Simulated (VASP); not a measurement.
# Band structures of CdS and HgS

CdS and HgS in one structure type (F4̄3m), both from an r²SCAN calculation with spin–orbit coupling by VASP. They differ in one element alone, Cd and Hg, which stand in one column of the periodic table. Each panel has its zero at its own valence-band top.

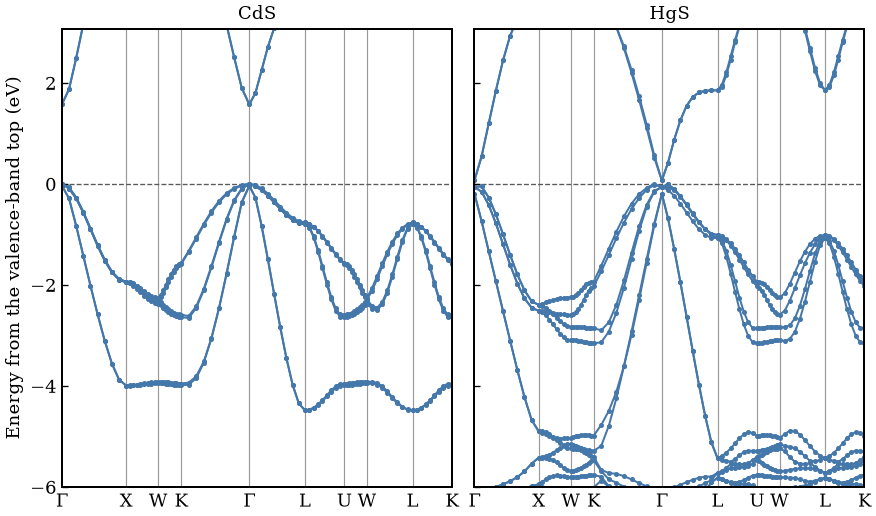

```
compound  a (Å)  gap on the path (eV)      kind                                     valence top  conduction bottom
     CdS   5.83                  1.57    direct                                               Γ                  Γ
     HgS   5.85                  0.07  indirect  between Γ and K (about 11 % of the way from Γ)                  Γ
```

From CdS to HgS the gap falls, from 1.57 to 0.07 eV. CdS is direct and HgS is indirect. Spin–orbit coupling is included.

Measured cost of the runs behind these results (VASP, SCF and bands, r2SCAN, spin-orbit, 2 atoms, k-mesh 6×6×6, cutoff 350 eV), on shared hosts:

| formula | hardware | wall time |
| --- | --- | --- |
| CdS | 4 MPI ranks of AMD EPYC 9R45 (Zen 5) | 2.3 min |
| HgS | 4 MPI ranks of AMD EPYC 7R43 (Zen 3) | 5.5 min |
